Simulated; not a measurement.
# Bands of TlBr along high-symmetry lines by LDA, PBEsol and r²SCAN

TlBr, cubic, space group Pm3̄m (No. 221), a = 3.980 Å. The same cell and path were run with LDA, PBEsol and r²SCAN. Each set has its zero at its own valence-band top.

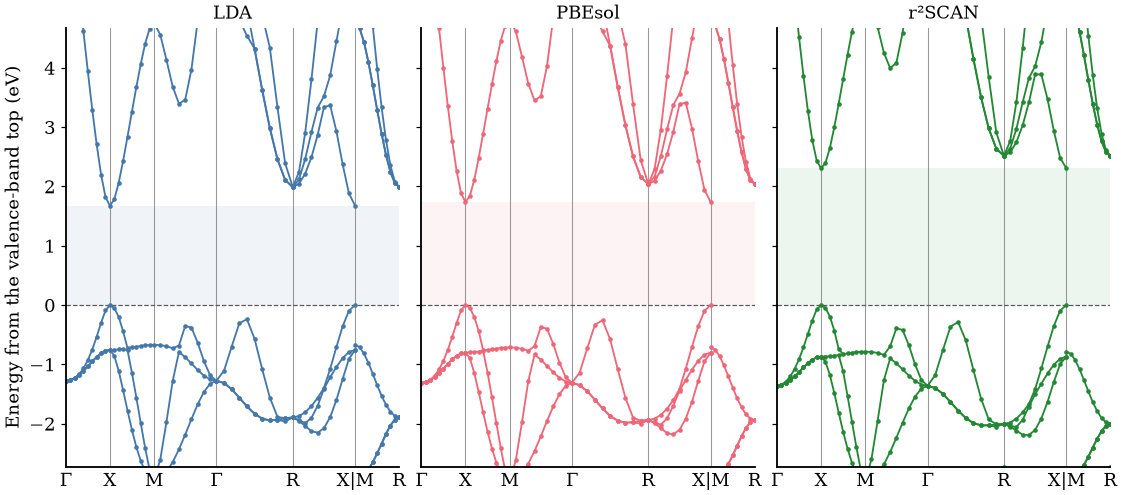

| functional | gap on the path (eV) | smallest vertical gap (eV) | valence top | conduction bottom |
| --- | --- | --- | --- | --- |
| LDA | 1.67 | 1.67 | X | X |
| PBEsol | 1.74 | 1.74 | X | X |
| r²SCAN | 2.30 | 2.30 | X | X |

r²SCAN gives the widest gap on this path, 2.30 eV, and LDA the narrowest, 1.67 eV: 0.63 eV apart. Both band edges stay at the same points. No spin–orbit coupling is included, which for Tl changes the bands noticeably.

Values given without a source come from calculations.

Wall times of the underlying runs (SCF, optical response and bands, TlBr, 2 atoms, k-mesh 6×6×6, dense mesh 8×8×8), all on 4 threads of Intel Xeon at 2.50GHz (Skylake/Cascade Lake), shared host:

| level | cutoff | wall time |
| --- | --- | --- |
| PBEsol | 420 eV | 11 s |
| LDA | 420 eV | 12 s |
| r2SCAN | 500 eV | 20 s |
